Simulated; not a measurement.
# Al2O3: further runs on the relaxed cell, part 2 of 3

This session takes Al2O3 and sets out to compute bands, density of states and charges and repeat the electronic structure at other levels of theory.

DFT PBE, scalar-relativistic, plane waves, PAW. Steps at another level of theory say so in their titles or inputs.

### 3 Level of theory: r2SCAN

Contents of input.yaml:

```yaml
crystal:
  lattice:
    - [1.5173981274, 0.8760702173, 5.8350819576]
    - [-1.5173981274, 0.8760702173, 5.8350819576]
    - [0.0, -1.7521404346, 5.8350819576]
  atoms:
    - { symbol: Al, position: [0.8070510711, 0.8070510711, 0.8070510711] }
    - { symbol: Al, position: [0.3068118166, 0.3068118166, 0.3068118166] }
    - { symbol: O, position: [0.9718033348, 0.9718033348, 0.9718033348] }
    - { symbol: O, position: [0.4178720002, 0.4178720002, 0.4178720002] }
    - { symbol: O, position: [0.1934607572, 0.1934607572, 0.1934607572] }
basis:
  ecutwfc: 500
kpoints:
  mp_grid: { grid: [12, 12, 12] }
  band_path:
    path:
      - [[0.0, 0.0, 0.0], [-0.5, -0.5, -0.5], [-0.5, -0.18169437, -0.81830563]]
      - [[-0.18169437, 0.18169437, -0.5], [0.0, 0.0, -0.5], [0.0, 0.0, 0.0], [0.0, 0.34084719, -0.34084719]]
      - [[-0.34084719, 0.0, -0.65915281], [-0.5, 0.0, -0.5], [0.0, 0.0, 0.0]]
    npoints: 14
hamiltonian:
  xc: r2scan
scf:
  occupations: { method: gaussian, width: 0.02 }
  n_extra_bands: 12
output:
  forces: true
  stress: true
  eigenvalues: true
  populations: true
  dos: { projected: true, de: 0.02, nscf_kmesh: { grid: [18, 18, 18] } }
  bader: true
  write_density: true
  write_potential: true
  elf: true
  volumetric_format: npy
```

Command:

```bash
$ dft run input.yaml --threads 1 --pin off --max-ram 2560MiB --backend cpu --events-out ev --progress --plain --runs-dir out
```

The program printed:

```text
Warning: RAYON_NUM_THREADS=1 ignored (pool sized by the plan → 1); use --threads N
basis.fft_grid_basis auto: the FFT boxes are laid along the combinations [[1, -1, 0], [0, 1, 0], [0, -1, 1]] of the cell's own vectors, 3.035, 6.092 and 3.035 Å long. The dense box has 24×45×24 points. Along the cell's own vectors, as sized, it would have 45×45×45, 3.52 times as many. Of the 6 symmetry operations that the crystal satisfies within crystal.symmetry.tolerance (time reversal apart; of a slab, those that keep its plane) the dense box along the cell's own vectors carries 6, and the one as laid loses 4 of those. basis.fft_grid_basis: typed keeps the cell's own vectors: state it where this run's energies or levels are differenced outside the engine with another run's, or held beside a run that keeps those vectors. Those combinations have planes normal to reciprocal vector 3, as the cell's own vectors have. Each planar average written beside output.write_density, output.write_potential has a row for each plane of the box: 24. The volumetric files lie along those combinations, not along the cell's own vectors: a cube or XSF file states them, and fields.json those of NumPy files.
scf.n_extra_bands = 12 over 12 filled bands (N_el = 24.0): the run solves 24 bands
Engine: dft, x86_64-unknown-linux-gnu
Pseudopotentials: kind: paw
Pseudopotential: Al, paw, valence charge 3, recommended cutoff 500 eV (meta_gga), Al.paw
Pseudopotential: O, paw, valence charge 6, recommended cutoff 500 eV (meta_gga), O.paw
Functional definition: r2SCAN
  parameter k0 = 0.174
  parameter k1 = 0.065
  parameter a1 = 4.9479
  exchange = r2scan_x(k0 = k0, k1 = k1, a1 = a1)
  correlation = r2scan_c
Crystal: 5 atoms, lattice volume = 46.541 Å³
Basis set: ecut = 500 eV, 1221 PW (Γ), FFT grids on a1−a2, a2, −a2+a3, exchange–correlation on 96×180×96 points (64 copies of the dense FFT grid, shifted against one another)
Bands: 24, of which v1, the nominal top of the filled ones, is band 12 counted from 1 (11 counted from 0)
Symmetry: 6 space group operations
Space group: R3m (ITA 160), of the structure as read, at distance tolerance 3.6e-5 Å
k-points: 189 of 1728 (time reversal used)
Non-local potential: Al, projectors of the file, l = 0: 2, l = 1: 2, l = 2: 1
Non-local potential: O, projectors of the file, l = 0: 2, l = 1: 2, l = 2: 1
PAW form: soft (Blöchl's): semilocal exchange-correlation on the pseudo side does not see the compensation charge
PAW frozen core: Al, regenerated for the run's functional (the file was generated under x = pbe(κ = 0.804, μ = 0.2195149727645171), c = pbe(β = 0.06672455060314922))
PAW frozen core: O, regenerated for the run's functional (the file was generated under x = pbe(κ = 0.804, μ = 0.2195149727645171), c = pbe(β = 0.06672455060314922))
PAW one-centre angular grid: Al, 302 points (default); XC on 160 Gauss nodes
PAW one-centre angular grid: O, 302 points (default); XC on 160 Gauss nodes
Initial density: superposition of atomic densities (neutral atoms: chi_scale 0, normalization atom), corrected by the library's trained network
Initial wavefunctions: pseudopotential atomic-orbital guess
Functional: x = r2scan, c = r2scan; τ floored in thin density (d = 2e-4 eV/Å³)
SCF iter   1: F=—  HF=-2794.533030 eV  |F-HF|=—  |Δ(HF+E_count)|=         —  Δρ=9.01e-3  dr2=4.07e-2  dr2_τ=2.94e-1  ethr=1.77e-3  ⟨swp⟩=6.1  Hψ=25165  notcnv=0  defer=37
preconditioner: auto → none  [insulator: Δε(μ)=4.796 eV  Ē_g=21.178 eV  σ=0.020 eV  W_gap=1.00  n_scr=10 (ndim 8)  ℏωp=26.7 eV  f_vac=0.000  D(μ)=0.00/eV (n_scr^D=0)  ε∞_Penn≈2.6]
SCF iter   2: F=—  HF=-2794.750226 eV  |F-HF|=—  |Δ(HF+E_count)|=   2.17e-1  Δρ=5.57e-3  dr2=5.57e-3  dr2_τ=1.35e-3  ethr=1.69e-4  ⟨swp⟩=3.0  Hψ=10517  notcnv=0  defer=1002
SCF iter   3: F=—  HF=-2794.749927 eV  |F-HF|=—  |Δ(HF+E_count)|=   2.99e-4  Δρ=2.29e-3  dr2=1.24e-3  dr2_τ=1.59e-4  ethr=2.32e-5  ⟨swp⟩=2.9  Hψ=6647  notcnv=0  defer=1002
SCF iter   4: F=—  HF=-2794.749883 eV  |F-HF|=—  |Δ(HF+E_count)|=   4.36e-5  Δρ=1.22e-3  dr2=5.81e-4  dr2_τ=8.43e-5  ethr=5.17e-6  ⟨swp⟩=2.5  Hψ=6676  notcnv=0  defer=1002
SCF iter   5: F=—  HF=-2794.749728 eV  |F-HF|=—  |Δ(HF+E_count)|=   1.55e-4  Δρ=1.36e-4  dr2=6.42e-6  dr2_τ=6.70e-7  ethr=2.42e-6  ⟨swp⟩=2.7  Hψ=5802  notcnv=0  defer=1002
SCF iter   6: F=—  HF=-2794.749727 eV  |F-HF|=—  |Δ(HF+E_count)|=   6.75e-7  Δρ=6.41e-5  dr2=1.40e-6  dr2_τ=1.71e-7  ethr=2.68e-8  ⟨swp⟩=2.1  Hψ=5417  notcnv=0  defer=1002
SCF iter   7: F=—  HF=-2794.749727 eV  |F-HF|=—  |Δ(HF+E_count)|=   3.29e-8  Δρ=2.84e-5  dr2=3.21e-7  dr2_τ=1.47e-8  ethr=5.82e-9  ⟨swp⟩=2.3  Hψ=5160  notcnv=0  defer=1002
SCF iter   8: F=-2794.749727 eV  HF=-2794.749727 eV  |F-HF|=1.42e-9  |Δ(HF+E_count)|=   2.34e-9  Δρ=3.68e-6  dr2=4.17e-9  dr2_τ=6.52e-10  ethr=4.17e-10  ⟨swp⟩=11.7  Hψ=28368  notcnv=0
SCF 1 converged in 8 iterations: F = -2794.749727 eV  dr2 = 4.17e-9
NSCF: frozen V_eff on 101 k-points
NSCF: frozen V_eff on 580 k-points
SCF converged after 8 iterations
Free energy (F): -2794.749727 eV
Harris-Foulkes:  -2794.749727 eV  (|F-HF|=1.42e-9)
Internal energy: -2794.749727 eV  (E = F + TS)
E sigma→0 (E₀):  -2794.749727 eV
Fermi energy:    9.415641 eV
--- Per-component energies (eV) ---
  E_band       = -3.556082
  E_kinetic    = 591.022563
  E_local      = -1053.782580  (includes V_loc(G=0)·N_el)
  E_nonlocal   = 158.999969
  E_hartree    = 391.691858
  E_xc         = -298.891428
  E_vxc        = -387.205372  (∫ρ·V_xc dr)
  E_paw        = -1427.707987  (= ΣΔE_a)
  E_vpaw       = -119.664774  (= ΣTr[D̂ρ^β])
  E_aug_tail   = 0.003079  (compensation charges beyond the density's cutoff)
  E_vtau       = 23.686450  (kinetic-family band-sum trace: ∫τ·v_τ [+ j·A + Jᵃ·Aᵃ] dr)
  E_ewald      = -1155.869162
  E_core_change = -0.216039  (= ΣΔE_core)
  E_smearing   = -0.000000  (= −TS)
  E_closure    = -0.000000  (closes the sum)
  Σ components = -2794.749727   (vs F -2794.749727, Δ=0.00e0)
--- Forces (eV/Å), atoms counted from 1 ---
  atom   1  Al     0.00000000    -0.00000000    -0.00147603
  atom   2  Al     0.00000000     0.00000000    -0.00243872
  atom   3  O      0.00000000     0.00000000     0.02008057
  atom   4  O      0.00000000    -0.00000000     0.04307643
  atom   5  O      0.00000000     0.00000000    -0.05955077
  max |Σ_I F_I| component: 3.09e-4 eV/Å
--- Stress (GPa, compression-positive) ---
       -7.399826       0.000000       0.000000
        0.000000      -7.399826       0.000000
        0.000000       0.000000      -5.806245
  P = ⅓ Tr σ = -6.8686 GPa (-68.686 kbar)
--- Band table (eV; the first three rows and the last of 189) ---
  k-point 0: bands = ["-13.5662", "-11.8563", "-10.7381", "2.0945", "2.6377", "3.1321", "3.1321", "5.1800", "5.1800", "6.0523", "6.0523", "7.0251", "11.8062", "15.3963", "15.5274", "20.3545", "20.3545", "21.6169", "21.8774", "21.8774", "23.8170", "23.9972", "23.9972", "27.0600"]
  k-point 1: bands = ["-13.5002", "-11.8189", "-10.7131", "1.8925", "2.5944", "3.0889", "3.1579", "5.0572", "5.0959", "5.7853", "6.0587", "6.9313", "12.2125", "15.5657", "15.7663", "20.0513", "20.5737", "20.9236", "21.9624", "22.0734", "23.3846", "24.1434", "24.2322", "26.7971"]
  k-point 2: bands = ["-13.3130", "-11.7122", "-10.6504", "1.4207", "2.4014", "2.9744", "3.1605", "4.6362", "4.8881", "5.4014", "6.0572", "6.6921", "13.1307", "15.8428", "16.4261", "19.4682", "20.1751", "21.1993", "21.4826", "22.5939", "22.6871", "24.3950", "24.4479", "25.8902"]
  k-point 188: bands = ["-13.3574", "-12.3948", "-10.3598", "1.1087", "3.1191", "3.1191", "4.9318", "5.2310", "5.2486", "5.2486", "5.9958", "5.9958", "13.2904", "14.0175", "15.4650", "20.2830", "20.2830", "21.9984", "21.9984", "22.2588", "23.8109", "23.8109", "24.4114", "26.9187"]
--- Löwdin populations: 5 sites ---
  site symbol       q [e]
     0     Al      1.6863
     1     Al      1.6189
     2      O      6.8730
     3      O      6.8103
     4      O      6.8222
  spilling = 0.007889 (of n_electrons = 24.000000)
--- Bader charges: 5 sites ---
  site symbol  charge [e]  shift [e]
     0     Al      2.5734     0.0014
     1     Al      2.5839     0.0022
     2      O     -1.7303     0.0018
     3      O     -1.7133     0.0008
     4      O     -1.7137     0.0009
  estimated error of the sums over rays = 4.7e-4 e
```

Run time: 4.8 min. Hardware: 1 thread of Intel Xeon at 2.50GHz (Skylake/Cascade Lake), shared host; peak memory 0.78 GiB.

Per atom:

```csv
atom,Löwdin electrons,Bader charge (e),Bader volume (Å³)
Al1,1.69,+2.57,3.6
Al2,1.62,+2.58,3.2
O3,6.87,-1.73,13.1
O4,6.81,-1.71,13.3
O5,6.82,-1.71,13.2
```

The Löwdin counts miss 0.19 of the 24 electrons, which the atomic orbitals do not span, so they are no charges.

From bands.tsv, the levels nearest the gap at the path's corners, in eV from the valence-band top:

```
point  band 9  band 10  band 11  band 12  band 13  band 14  band 15
    Γ   -1.84    -0.97    -0.97     0.00     4.78     8.37     8.50
    T   -1.78    -1.78    -1.03    -1.03     6.27     6.99     8.44
   H2   -3.12    -2.17    -1.42    -0.85     8.82    10.78    10.92
   H0   -3.12    -2.17    -1.42    -0.85     8.82    10.78    10.92
    L   -2.82    -2.24    -1.09    -0.88     7.64     8.87    10.30
    Γ   -1.84    -0.97    -0.97     0.00     4.78     8.37     8.50
   S0   -3.19    -2.00    -1.54    -0.86     8.83    10.77    10.94
   S2   -3.19    -2.00    -1.54    -0.86     8.83    10.77    10.94
    F   -2.50    -2.29    -1.36    -1.16     7.47     8.97     9.91
    Γ   -1.84    -0.97    -0.97     0.00     4.78     8.37     8.50
```

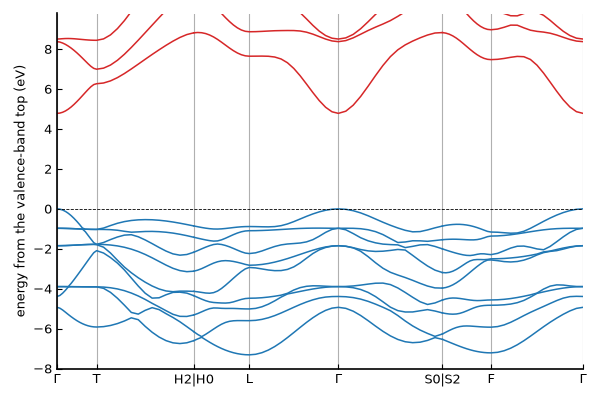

Bands along the path; filled bands blue, empty bands red. Deeper bands lie below the window drawn.

Counts of states by energy window (eV from the valence-band top), total and by projection:

| from | to | total | Al 3s | Al 3p | O 2p |
| --- | --- | --- | --- | --- | --- |
| -7 | -6 | 1.30 | 0.16 | 0.13 | 0.99 |
| -6 | -5 | 2.53 | 0.24 | 0.24 | 1.99 |
| -5 | -4 | 3.34 | 0.10 | 0.37 | 2.76 |
| -4 | -3 | 1.96 | 0.05 | 0.18 | 1.67 |
| -3 | -2 | 2.73 | 0.03 | 0.22 | 2.42 |
| -2 | -1 | 4.08 | 0.02 | 0.13 | 3.84 |
| -1 | 0 | 1.72 | 0.01 | 0.02 | 1.67 |
| 0 | 1 | 0.00 | 0.00 | 0.00 | 0.00 |
| 1 | 2 | 0.00 | 0.00 | 0.00 | 0.00 |
| 2 | 3 | 0.00 | 0.00 | 0.00 | 0.00 |
| 3 | 4 | 0.00 | 0.00 | 0.00 | 0.00 |
| 4 | 5 | 0.00 | 0.00 | 0.00 | 0.00 |
| 5 | 6 | 0.09 | 0.03 | 0.02 | 0.01 |
| 6 | 7 | 0.27 | 0.06 | 0.09 | 0.04 |
| 7 | 8 | 1.14 | 0.10 | 0.55 | 0.16 |
| 8 | 9 | 1.30 | 0.25 | 0.53 | 0.21 |
| 9 | 10 | 1.42 | 0.43 | 0.45 | 0.17 |

A further 6 or so states lie below the table's range.

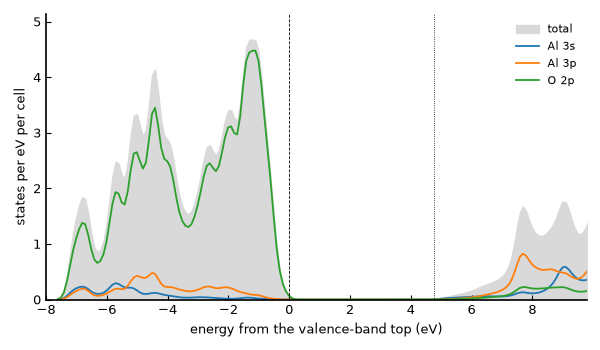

Total and projected density of states, smoothed over about 0.40 eV. The dotted line marks the lowest empty level found on the path.

Axes a, b and c in the maps are those of this run's conventional cell (a, b, c = 3.035, 3.035, 17.505 Å).

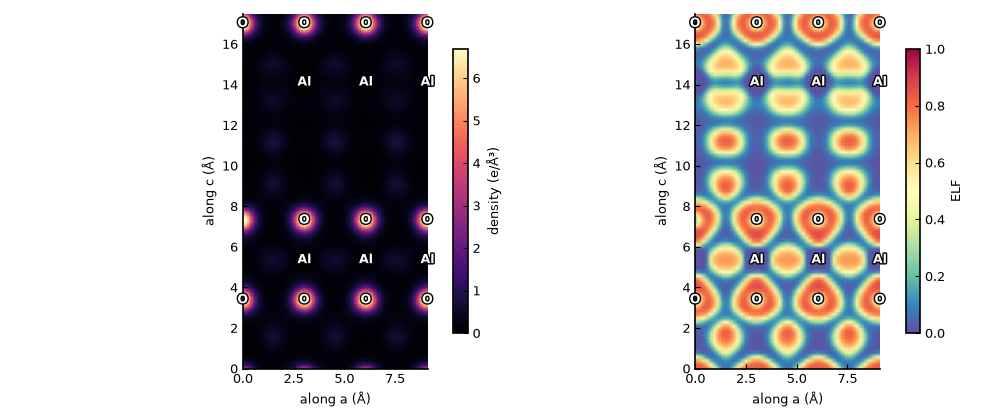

Density (left) and ELF (right) in a lattice plane of the grid's cell (edges 3.03 and 17.51 Å, at 0.000 of the third edge), which holds Al and O. Only atoms in the plane are labelled; the density scale stops at 6.68 e/Å³. Both are smooth fields of the valence electrons: close to the nuclei they are not physical.

Maxima of ELF outside the ion cores: 0.87 on the O–Al line, 0.7 Å from O; 0.86 in the shell around O, 0.6 Å from O.

### 4 Band edges anywhere in the zone (r2SCAN)

Contents of input.yaml:

```yaml
crystal:
  lattice:
    - [1.5173981274, 0.8760702173, 5.8350819576]
    - [-1.5173981274, 0.8760702173, 5.8350819576]
    - [0.0, -1.7521404346, 5.8350819576]
  atoms:
    - { symbol: Al, position: [0.8070510711, 0.8070510711, 0.8070510711] }
    - { symbol: Al, position: [0.3068118166, 0.3068118166, 0.3068118166] }
    - { symbol: O, position: [0.9718033348, 0.9718033348, 0.9718033348] }
    - { symbol: O, position: [0.4178720002, 0.4178720002, 0.4178720002] }
    - { symbol: O, position: [0.1934607572, 0.1934607572, 0.1934607572] }
basis:
  ecutwfc: 500
kpoints:
  mp_grid: { grid: [12, 12, 12] }
  band_path: { path: [VBM, CBM], npoints: 2 }
hamiltonian:
  xc: r2scan
scf:
  occupations: { method: gaussian, width: 0.02 }
output:
  forces: false
  stress: false
  eigenvalues: true
checkpoint:
  read: start.run
  write: ck
  compress: false
  write_wavefunctions: false
  write_every: 100000
```

Command:

```bash
$ dft run input.yaml --threads 1 --pin off --max-ram 2560MiB --backend cpu --events-out ev --progress --plain --runs-dir out
```

The program printed (excerpt; [...] marks lines left out):

```text
[...]
SCF converged after 2 iterations
Free energy (F): -2794.749727 eV
[...]
E sigma→0 (E₀):  -2794.749727 eV
Fermi energy:    9.415618 eV
[...]
--- Band table (eV; the first three rows and the last of 189) ---
  k-point 0: bands = ["-13.5663", "-11.8563", "-10.7381", "2.0945", "2.6376", "3.1320", "3.1320", "5.1800", "5.1800", "6.0523", "6.0523", "7.0251", "11.8062", "15.3963", "15.5274", "20.3544", "20.3544"]
[...]
```

It took 60 s on 1 thread of Intel Xeon at 2.50GHz (Skylake/Cascade Lake), shared host; peak memory 0.55 GiB.

start.run is the saved state of the run that this one goes on from.

### 5 Levels beside the edges (r2SCAN)

input.yaml: that of step 4 with these lines changed.

```diff
@@ -15,3 +15,2 @@
   mp_grid: { grid: [12, 12, 12] }
-  band_path: { path: [VBM, CBM], npoints: 2 }
 hamiltonian:
@@ -24,2 +23,35 @@
   eigenvalues: true
+  eigenstates:
+    kpoints:
+      - [0.0, 0.0, 0.0]
+      - [0.004830028, -0.004830028, 0.0]
+      - [-0.004830028, 0.004830028, 0.0]
+      - [0.002788618, 0.002788618, -0.005577236]
+      - [-0.002788618, -0.002788618, 0.005577236]
+      - [0.018573643, 0.018573643, 0.018573643]
+      - [-0.018573643, -0.018573643, -0.018573643]
+      - [0.005387197, -0.001443495, -0.003943702]
+      - [-0.005387197, 0.001443495, 0.003943702]
+      - [0.016548894, 0.009718203, 0.013133549]
+      - [-0.016548894, -0.009718203, -0.013133549]
+      - [0.0151054, 0.0151054, 0.009189847]
+      - [-0.0151054, -0.0151054, -0.009189847]
+      - [0.015122125, 0.009544889, 0.007503479]
+      - [-0.015122125, -0.009544889, -0.007503479]
+      - [0.0, 0.0, 0.0]
+      - [0.004830028, -0.004830028, 0.0]
+      - [-0.004830028, 0.004830028, 0.0]
+      - [0.002788618, 0.002788618, -0.005577236]
+      - [-0.002788618, -0.002788618, 0.005577236]
+      - [0.018573643, 0.018573643, 0.018573643]
+      - [-0.018573643, -0.018573643, -0.018573643]
+      - [0.005387197, -0.001443495, -0.003943702]
+      - [-0.005387197, 0.001443495, 0.003943702]
+      - [0.016548894, 0.009718203, 0.013133549]
+      - [-0.016548894, -0.009718203, -0.013133549]
+      - [0.0151054, 0.0151054, 0.009189847]
+      - [-0.0151054, -0.0151054, -0.009189847]
+      - [0.015122125, 0.009544889, 0.007503479]
+      - [-0.015122125, -0.009544889, -0.007503479]
+    e_range: [-6.281122, 6.281122]
 checkpoint:
```

Command:

```bash
$ dft run input.yaml --threads 1 --pin off --max-ram 2560MiB --backend cpu --events-out ev --progress --plain --runs-dir out
```

The program printed (excerpt; [...] marks lines left out):

```text
[...]
NSCF: frozen V_eff on 30 k-points
SCF converged after 2 iterations
Free energy (F): -2794.749727 eV
[...]
E sigma→0 (E₀):  -2794.749727 eV
Fermi energy:    9.415618 eV
[...]
--- Band table (eV; the first three rows and the last of 189) ---
  k-point 0: bands = ["-13.5663", "-11.8563", "-10.7381", "2.0945", "2.6376", "3.1320", "3.1320", "5.1800", "5.1800", "6.0523", "6.0523", "7.0251", "11.8062", "15.3963", "15.5274", "20.3544", "20.3544"]
[...]
```

Wall time 53 s (1 thread of Intel Xeon at 2.50GHz (Skylake/Cascade Lake), shared host); peak memory 0.55 GiB.

The search puts the valence top at k = (0.000, 0.000, 0.000) and the conduction bottom at (0.000, 0.000, 0.000), 4.78 eV apart.

Curvature masses (electron masses; step 0.02 1/Å; n/a where the band is flat or the point is no extremum):

```csv
carrier,band,x,y,z,[110],[101],[011],[111]
hole,12,1.65,1.65,0.39,1.65,0.63,0.63,0.79
electron,13,0.35,0.35,0.41,0.35,0.38,0.38,0.37
```

[end of part 2 of 3]
